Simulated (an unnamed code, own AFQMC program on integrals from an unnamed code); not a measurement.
**The tellurium atom (triplet): quantum Monte Carlo beside coupled cluster, def2-TZVP**

Aim: compute the tellurium atom (triplet) with auxiliary-field quantum Monte Carlo on the same integrals as coupled cluster, and set the energies side by side.

Method: def2-TZVP, frozen cores; program: unnamed code, Gaussian basis, and an in-house AFQMC program on its integrals; all values are calculated.

To be run: PBE (unrestricted); r2SCAN (unrestricted); PBE0 (unrestricted); B3LYP (unrestricted); wB97M-V (unrestricted); B2PLYP (unrestricted); CCSD(T) on UHF; Phaseless AFQMC, single-determinant trial on UHF.

4 further runs of the same task are left out: 2 for a known fault of the program, 2 that didn't finish.

## 1. The atom

A free atom, in its lowest state of this spin that the program finds. No spin-orbit coupling is included. Elements past krypton take def2 core potentials.

1 atom, charge 0, spin multiplicity 3.

## 2. PBE (unrestricted)

in.yaml reads:

```yaml
crystal:
  periodic: [false, false, false]
  atoms:
    - {symbol: Te, position_ang: [0.000000, 0.000000, 0.000000]}
basis:
  gaussian: {orbitals: def2-TZVP}
magnetization: {spin_polarized: true, initial_magnetization: 2}
hamiltonian: {xc: {name: PBE}}
output: {orbitals: {seedname: orbitals}}
```

Started as:

```sh
> dft run in.yaml --threads 1 --pin off --events-out ev --progress --plain --max-ram 8192MiB --backend cpu
```

Log:

```text
Functional definition: PBE
  name "PBE"
  cite "Perdew, Burke & Ernzerhof, Phys. Rev. Lett. 77, 3865 (1996) doi:10.1103/PhysRevLett.77.3865"
  parent pbe
  parameter kappa = 0.804
  parameter beta = 0.06672455060314922
  exchange = pbe_x(kappa = kappa, mu = beta*pi^2/3)
  correlation = pbe_c(beta = beta)
364 factors; their error is unknown
mean field evaluation 1: about -7291.9228 eV, gradient 4.2e0 eV
mean field evaluation 2: about -7291.7924 eV, gradient 6.5e0 eV
mean field evaluation 4: about -7292.0304 eV, gradient 1.6e0 eV
mean field evaluation 8: about -7291.9193 eV, gradient 3.8e-1 eV
mean field evaluation 16: about -7291.9195 eV, gradient 3.6e-6 eV
mean field evaluation 32: about -7291.9195 eV, gradient 3.7e-3 eV
mean field -7291.91945269 eV, -267.9730972458 hartree, gradient 4.2e-6 eV, S^2 2.002658; 3 other end points of the search recorded, 0 dependent functions left out
reference -7291.91947592 eV, -267.9730980994 hartree; 13, 11 occupied and 37, 39 virtual orbitals, 364 factors
Total energy: -7291.91947592 eV, -267.9730980994 hartree
```

Run time: 1.8 s. Hardware: 1 thread of AMD EPYC 7R13 (Zen 3), shared host; peak memory 1.6 GiB.

From the report: ⟨S²⟩ of the determinant 2.003 (pure triplet: 2.00).

## 3. r2SCAN (unrestricted)

in.yaml: that of step 2 with these lines changed.

```diff
@@ -7,3 +7,2 @@
 magnetization: {spin_polarized: true, initial_magnetization: 2}
-hamiltonian: {xc: {name: PBE}}
-output: {orbitals: {seedname: orbitals}}
+hamiltonian: {xc: {name: r2SCAN}}
```

Launched as before.

Log:

```text
Functional definition: r2SCAN
  name "r2SCAN"
  cite "Furness, Kaplan, Ning, Perdew & Sun, J. Phys. Chem. Lett. 11, 8208 (2020) doi:10.1021/acs.jpclett.0c02405"
  cite "Furness, Kaplan, Ning, Perdew & Sun, J. Phys. Chem. Lett. 11, 9248 (2020) doi:10.1021/acs.jpclett.0c03077"
  parent r2scan
  parameter k0 = 0.174
  parameter k1 = 0.065
  parameter a1 = 4.9479
  exchange = r2scan_x(k0 = k0, k1 = k1, a1 = a1)
  correlation = r2scan_c
364 factors; their error is unknown
mean field evaluation 1: about -7295.0537 eV, gradient 4.3e0 eV
mean field evaluation 2: about -7295.1665 eV, gradient 2.2e0 eV
mean field evaluation 4: about -7295.1839 eV, gradient 8.6e-2 eV
mean field evaluation 8: about -7295.0546 eV, gradient 3.1e-3 eV
mean field evaluation 16: about -7295.0545 eV, gradient 2.1e-1 eV
mean field evaluation 32: about -7295.0608 eV, gradient 2.0e-1 eV
mean field -7295.05464523 eV, -268.0883134464 hartree, gradient 8.1e-5 eV, S^2 2.005354; 3 other end points of the search recorded, 0 dependent functions left out
reference -7295.05465539 eV, -268.0883138198 hartree; 13, 11 occupied and 37, 39 virtual orbitals, 364 factors
Total energy: -7295.05465539 eV, -268.0883138198 hartree
```

Wall time 3.6 s (1 thread of AMD EPYC 7R13 (Zen 3), shared host); peak memory 1.6 GiB.

From the report: ⟨S²⟩ of the determinant 2.005 (pure triplet: 2.00).

## 4. PBE0 (unrestricted)

in.yaml: that of step 3 with these lines changed.

```diff
@@ -7,2 +7,3 @@
 magnetization: {spin_polarized: true, initial_magnetization: 2}
-hamiltonian: {xc: {name: r2SCAN}}
+hamiltonian: {xc: {name: PBE0}}
+output: {orbitals: {seedname: orbitals}}
```

Launched as before.

Log:

```text
Functional definition: PBE0
  name "PBE0"
  cite "Adamo & Barone, J. Chem. Phys. 110, 6158 (1999) doi:10.1063/1.478522"
  cite "Perdew, Burke & Ernzerhof, Phys. Rev. Lett. 77, 3865 (1996) doi:10.1103/PhysRevLett.77.3865"
  parent pbe
  parameter a = 0.25
  parameter kappa = 0.804
  parameter beta = 0.06672455060314922
  exchange = (1 - a)*pbe_x(kappa = kappa, mu = beta*pi^2/3) + a*exact_x
  correlation = pbe_c(beta = beta)
423 factors; their error is unknown
mean field evaluation 1: about -7292.2438 eV, gradient 3.7e0 eV
mean field evaluation 2: about -7292.3308 eV, gradient 1.2e0 eV
mean field evaluation 4: about -7292.3374 eV, gradient 8.4e-2 eV
mean field evaluation 8: about -7292.5057 eV, gradient 4.2e-4 eV
mean field -7292.50573426 eV, -267.9946426963 hartree, gradient 1.0e-5 eV, S^2 2.003852; 0 other end points of the search recorded, 0 dependent functions left out
reference -7292.50575198 eV, -267.9946433473 hartree; 13, 11 occupied and 37, 39 virtual orbitals, 423 factors
Total energy: -7292.50575198 eV, -267.9946433473 hartree
```

Run time: 0.64 s. Hardware: 1 thread of AMD EPYC 7R13 (Zen 3), shared host; peak memory 1.6 GiB.

From the report: ⟨S²⟩ of the determinant 2.004 (pure triplet: 2.00).

## 5. B3LYP (unrestricted)

in.yaml: that of step 4 with these lines changed.

```diff
@@ -7,3 +7,2 @@
 magnetization: {spin_polarized: true, initial_magnetization: 2}
-hamiltonian: {xc: {name: PBE0}}
-output: {orbitals: {seedname: orbitals}}
+hamiltonian: {xc: {name: B3LYP}}
```

Same command.

Log:

```text
Functional definition: B3LYP
  name "B3LYP"
  cite "Stephens, Devlin, Chabalowski & Frisch, J. Phys. Chem. 98, 11623 (1994) doi:10.1021/j100096a001"
  cite "Becke, Phys. Rev. A 38, 3098 (1988) doi:10.1103/PhysRevA.38.3098"
  cite "Lee, Yang & Parr, Phys. Rev. B 37, 785 (1988) doi:10.1103/PhysRevB.37.785"
  cite "Vosko, Wilk & Nusair, Can. J. Phys. 58, 1200 (1980) doi:10.1139/p80-159"
  parameter a0 = 0.2
  parameter ax = 0.72
  parameter ac = 0.81
  exchange = (1 - a0 - ax)*slater_x + ax*b88_x + a0*exact_x
  correlation = (1 - ac)*vwn_rpa_c + ac*lyp_c
401 factors; their error is unknown
mean field evaluation 1: about -7294.4609 eV, gradient 3.7e0 eV
mean field evaluation 2: about -7294.5410 eV, gradient 1.5e0 eV
mean field evaluation 4: about -7294.5510 eV, gradient 6.3e-2 eV
mean field evaluation 8: about -7294.6615 eV, gradient 2.9e-3 eV
mean field evaluation 16: about -7294.6614 eV, gradient 2.0e-1 eV
mean field -7294.66145382 eV, -268.0738639287 hartree, gradient 1.5e-5 eV, S^2 2.002610; 1 other end points of the search recorded, 0 dependent functions left out
reference -7294.66159649 eV, -268.0738691717 hartree; 13, 11 occupied and 37, 39 virtual orbitals, 401 factors
Total energy: -7294.66159649 eV, -268.0738691717 hartree
```

Run time: 1.3 s. Hardware: 1 thread of AMD EPYC 7R13 (Zen 3), shared host; peak memory 1.6 GiB.

From the report: ⟨S²⟩ of the determinant 2.003 (pure triplet: 2.00).

## 6. wB97M-V (unrestricted)

in.yaml: that of step 5 with these lines changed.

```diff
@@ -7,2 +7,3 @@
 magnetization: {spin_polarized: true, initial_magnetization: 2}
-hamiltonian: {xc: {name: B3LYP}}
+hamiltonian: {xc: {name: wB97M-V}}
+output: {orbitals: {seedname: orbitals}}
```

Launched as before.

Log:

```text
Functional definition: wB97M-V
  name "wB97M-V"
  cite "Mardirossian & Head-Gordon, J. Chem. Phys. 144, 214110 (2016) doi:10.1063/1.4952647"
  cite "Becke, J. Chem. Phys. 107, 8554 (1997) doi:10.1063/1.475007"
  cite "Vydrov & Van Voorhis, J. Chem. Phys. 133, 244103 (2010) doi:10.1063/1.3521275"
  # Of w^i u^j: cxij and so on, Table III.
  parameter omega = 0.3/bohr
  parameter cx = 0.15
  parameter cx01 = 1.007
  parameter cx10 = 0.259
  parameter css00 = 0.443
  parameter css04 = -1.437
  parameter css10 = -4.535
  parameter css20 = -3.390
  parameter css43 = 4.278
  parameter cos00 = 1.000
  parameter cos10 = 1.358
  parameter cos20 = 2.924
  parameter cos21 = -8.812
  parameter cos60 = -1.390
  parameter cos61 = 9.142
  parameter b = 6.0
  parameter c = 0.01
  gx(w, u) = 1 - cx + cx01*u + cx10*w
  gss(w, u) = css00 + css04*u^4 + css10*w + css20*w^2 + css43*w^4*u^3
  gos(w, u) = cos00 + cos10*w + (cos20 + cos21*u)*w^2 + (cos60 + cos61*u)*w^6
  exchange = spin_sum(e_x_unif_sr(omega)*gx(b97_w, b97_u_x)) + cx*exact_x_sr(omega) + exact_x_lr(omega)
  correlation = spin_sum(e_c_pw_mod_same_spin*gss(b97_w, b97_u_same))
      + integral(e_c_pw_mod_opposite_spin*gos(b97_w_opposite, b97_u_opposite)) + vv10(b, c)
374 factors; their error is unknown
70 factors; integrals over basis functions are off by at most 1.8e-4 eV
mean field evaluation 1: about -7291.4050 eV, gradient 3.5e0 eV
mean field evaluation 2: about -7291.4874 eV, gradient 7.6e-1 eV
mean field evaluation 4: about -7291.4937 eV, gradient 9.3e-2 eV
mean field evaluation 8: about -7291.5431 eV, gradient 7.4e-4 eV
mean field -7291.54305186 eV, -267.9592647703 hartree, gradient 4.1e-5 eV, S^2 2.003293; 0 other end points of the search recorded, 0 dependent functions left out
reference -7291.54307722 eV, -267.9592657023 hartree; 13, 11 occupied and 37, 39 virtual orbitals, 374 factors
Total energy: -7291.54307722 eV, -267.9592657023 hartree
```

It took 2.5 s on 1 thread of AMD EPYC 7R13 (Zen 3), shared host; peak memory 1.6 GiB.

From the report: ⟨S²⟩ of the determinant 2.003 (pure triplet: 2.00).

## 7. B2PLYP (unrestricted)

in.yaml: that of step 6 with these lines changed.

```diff
@@ -7,3 +7,3 @@
 magnetization: {spin_polarized: true, initial_magnetization: 2}
-hamiltonian: {xc: {name: wB97M-V}}
-output: {orbitals: {seedname: orbitals}}
+hamiltonian: {xc: {name: B2PLYP}}
+correlation: {electrons: outside_noble_gas}
```

The command is unchanged.

Log:

```text
Functional definition: B2PLYP
  name "B2PLYP"
  cite "Grimme, J. Chem. Phys. 124, 034108 (2006) doi:10.1063/1.2148954"
  cite "Becke, Phys. Rev. A 38, 3098 (1988) doi:10.1103/PhysRevA.38.3098"
  cite "Lee, Yang & Parr, Phys. Rev. B 37, 785 (1988) doi:10.1103/PhysRevB.37.785"
  parameter a = 0.53
  parameter c = 0.27
  exchange = (1 - a)*b88_x + a*exact_x
  correlation = (1 - c)*lyp_c + c*(mp2_os + mp2_ss)
330 factors; integrals over basis functions are off by at most 1.3e-4 eV
mean field evaluation 1: about -7283.8975 eV, gradient 3.7e0 eV
mean field evaluation 2: about -7283.8986 eV, gradient 3.7e0 eV
mean field evaluation 4: about -7283.9987 eV, gradient 3.6e-1 eV
mean field evaluation 8: about -7284.0006 eV, gradient 1.6e-3 eV
mean field evaluation 16: about -7284.0007 eV, gradient 3.4e-6 eV
mean field -7284.00065077 eV, -267.6820866430 hartree, gradient 3.4e-6 eV, S^2 2.004962; 0 other end points of the search recorded, 0 dependent functions left out
9 core orbitals not correlated: weight in the atoms' cores, before any rotation towards them, 1.000 or more for the frozen orbitals, at most 0.000 for the correlated occupied ones
reference -7284.00074153 eV, -267.6820899781 hartree; 4, 2 occupied and 37, 39 virtual orbitals, 330 factors
second order -2.85408127 eV of doubles, -0.00000000 eV of singles
Total energy: -7284.77134347 eV, -267.7104090772 hartree
```

Run time: 1.2 s. Hardware: 1 thread of AMD EPYC 7R13 (Zen 3), shared host; peak memory 1.6 GiB.

From the report: ⟨S²⟩ of the determinant 2.005 (pure triplet: 2.00).

## 8. CCSD(T) on UHF

in.yaml reads:

```yaml
crystal:
  periodic: [false, false, false]
  atoms:
    - {symbol: Te, position_ang: [0.000000, 0.000000, 0.000000]}
basis:
  gaussian: {orbitals: def2-TZVP}
magnetization: {spin_polarized: true, initial_magnetization: 2}
correlation: {method: ccsd_t, electrons: outside_noble_gas, hamiltonian_folder: ham}
```

Started as:

```sh
> dft run in.yaml --threads 1 --pin off --events-out ev --progress --plain --max-ram 24576MiB --backend cuda --devices 0, --max-vram 18GiB
```

Log:

```text
Functional definition: HF
  name "HF"
  cite "Fock, Z. Phys. 61, 126 (1930) doi:10.1007/BF01340294"
  parent pbe
  exchange = exact_x
  correlation = 0
330 factors; integrals over basis functions are off by at most 1.3e-4 eV
mean field evaluation 1: about -7265.3637 eV, gradient 4.6e0 eV
mean field evaluation 2: about -7265.3649 eV, gradient 4.6e0 eV
mean field evaluation 4: about -7265.5869 eV, gradient 5.0e-1 eV
mean field evaluation 8: about -7265.5913 eV, gradient 1.7e-3 eV
mean field evaluation 16: about -7265.5894 eV, gradient 1.8e-1 eV
mean field evaluation 32: about -7265.5913 eV, gradient 4.7e-6 eV
mean field evaluation 64: about -7265.5913 eV, gradient 1.1e-2 eV
mean field -7265.59126434 eV, -267.0055541699 hartree, gradient 9.5e-7 eV, S^2 2.011444; 4 other end points of the search recorded, 0 dependent functions left out
9 core orbitals not correlated: weight in the atoms' cores, before any rotation towards them, 1.000 or more for the frozen orbitals, at most 0.000 for the correlated occupied ones
reference -7265.59126434 eV, -267.0055541699 hartree; 4, 2 occupied and 37, 39 virtual orbitals, 330 factors
second order -2.30351237 eV of doubles, -0.00000000 eV of singles
cycle   1  -2.66074182 eV  change   -3.6e-1 eV  update   4.4e-2
cycle   2  -2.76976122 eV  change   -1.1e-1 eV  update   1.4e-2
cycle   3  -2.77431660 eV  change   -4.6e-3 eV  update   2.8e-3
cycle   4  -2.77440144 eV  change   -8.5e-5 eV  update   4.6e-4
cycle   5  -2.77427264 eV  change    1.3e-4 eV  update   1.2e-4
cycle   6  -2.77433245 eV  change   -6.0e-5 eV  update   3.7e-5
cycle   7  -2.77432117 eV  change    1.1e-5 eV  update   9.8e-6
cycle   8  -2.77432046 eV  change    7.1e-7 eV  update   2.5e-6
perturbative correction -0.08550343 eV, -0.0031421932 hartree
Total energy: -7268.45108823 eV, -267.1106507594 hartree
```

Wall time 47 s (1 × NVIDIA H100 80GB HBM3 with 1 thread of AMD EPYC 7R13 (Zen 3), shared host); peak host memory 1.6 GiB.

From the report: ⟨S²⟩ of the determinant 2.011 (pure triplet: 2.00); correlation -2.8598 eV; T1 0.009; largest double amplitude 0.05.

This run also writes the integrals to the folder ham.

## 9. Phaseless AFQMC, single-determinant trial on UHF

It reads the integrals that the CCSD(T) run on this determinant wrote.

Started as:

```sh
> afqmc ham --method phaseless --trial hf --walkers 4000 --populations 20 --least-time 40 --time-step 0.005 --steps-per-block 20 --equilibration-blocks 112 --max-blocks 4000 --target-error 0.00045 --factor-cut 1e-05 --start spin_pure --seed 1742 --taylor-order 6
```

Log:

```text
orbitals 41  electrons 4 2  factors 310 of 330
reference energy -267.00555417 Eh
CCSD correlation -0.10195447 Eh in 8 cycles, weight of the determinant in the CISD state 0.9361
energy of the start -267.005648 Eh
 block  time / (1/Eh)  mean weight  energy / Eh
     1     0.100  1.0005  -267.022997
     2     0.200  1.0005  -267.036947
     3     0.300  1.0005  -267.048939
     4     0.400  1.0007  -267.058568
     5     0.500  1.0003  -267.066368
     6     0.600  1.0004  -267.072998
     7     0.700  1.0003  -267.077616
     8     0.800  1.0004  -267.081905
     9     0.900  1.0003  -267.086584
    10     1.000  1.0003  -267.089372
    13     1.300  1.0001  -267.096780
    17     1.700  1.0000  -267.104393
    21     2.100  1.0000  -267.106378
    25     2.500  1.0001  -267.107782
    29     2.900  0.9999  -267.109732
    33     3.300  1.0000  -267.108925
    37     3.700  1.0001  -267.109398
    41     4.100  1.0000  -267.109367
    45     4.500  1.0000  -267.109877
    49     4.900  1.0001  -267.112625
    53     5.300  0.9999  -267.110998
    57     5.700  0.9999  -267.112622
    61     6.100  0.9998  -267.111777
    65     6.500  1.0001  -267.113402
    69     6.900  1.0000  -267.111069
    73     7.300  1.0000  -267.110219
    77     7.700  1.0000  -267.110352
    81     8.100  0.9999  -267.109499
    85     8.500  1.0002  -267.109515
    89     8.900  0.9998  -267.111861
    93     9.300  1.0000  -267.112519
    97     9.700  1.0002  -267.110324
   101    10.100  1.0001  -267.110255
   105    10.500  1.0001  -267.112400
   109    10.900  1.0002  -267.111075
   113    11.300  0.9998  -267.110188
   117    11.700  1.0000  -267.109627
   121    12.100  1.0000  -267.110387
   125    12.500  1.0000  -267.111311
   129    12.900  1.0002  -267.110150
   133    13.300  0.9999  -267.110837
   137    13.700  0.9999  -267.110638
   141    14.100  1.0003  -267.110322
   145    14.500  1.0001  -267.110835
   149    14.900  1.0000  -267.110100
   153    15.300  0.9996  -267.108752
   157    15.700  1.0002  -267.109963
   161    16.100  0.9999  -267.110860
   165    16.500  1.0000  -267.110016
   169    16.900  1.0000  -267.110376
   173    17.300  1.0000  -267.108291
   177    17.700  0.9997  -267.107624
   181    18.100  0.9999  -267.107542
   185    18.500  1.0001  -267.108098
   189    18.900  1.0000  -267.108784
error from the spread of 20 populations
energy -267.109703 +/- 0.000421 Eh
```

Energy -7268.4253 ± 0.0115 eV. Caveats: constraint bias not in the error.

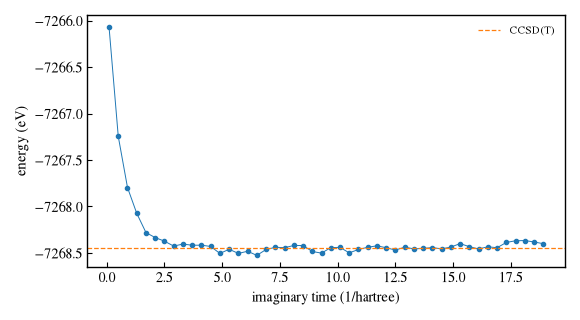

Block energies along the walk.

## 10. All levels side by side

On the UHF determinant, counted from CCSD(T) (a yardstick, not exact):

```tsv
level	energy (eV)	from CCSD(T) (kcal/mol)	statistical error (kcal/mol)
HF	-7265.5913	+65.95	
MP2	-7267.8948	+12.83	
CCSD	-7268.3656	+1.97	
CCSD(T)	-7268.4511	0.00	
Phaseless AFQMC, single-determinant trial, step 0.005, 4000 walkers	-7268.4253	+0.59	0.26
```

The functionals' totals stand on their own zeros and serve differences with other points: PBE -7291.919 eV; r2SCAN -7295.055 eV; PBE0 -7292.506 eV; B3LYP -7294.662 eV; wB97M-V -7291.543 eV; B2PLYP -7284.771 eV.

## 11. What came out

| quantity | value |
| --- | --- |
| Phaseless AFQMC, single-determinant trial on UHF from CCSD(T) | +0.59 ± 0.26 kcal/mol |

Error bars are statistical and leave out the constraint, the time step and what remains of the start. Te carries a core potential, and spin-orbit coupling is left out.
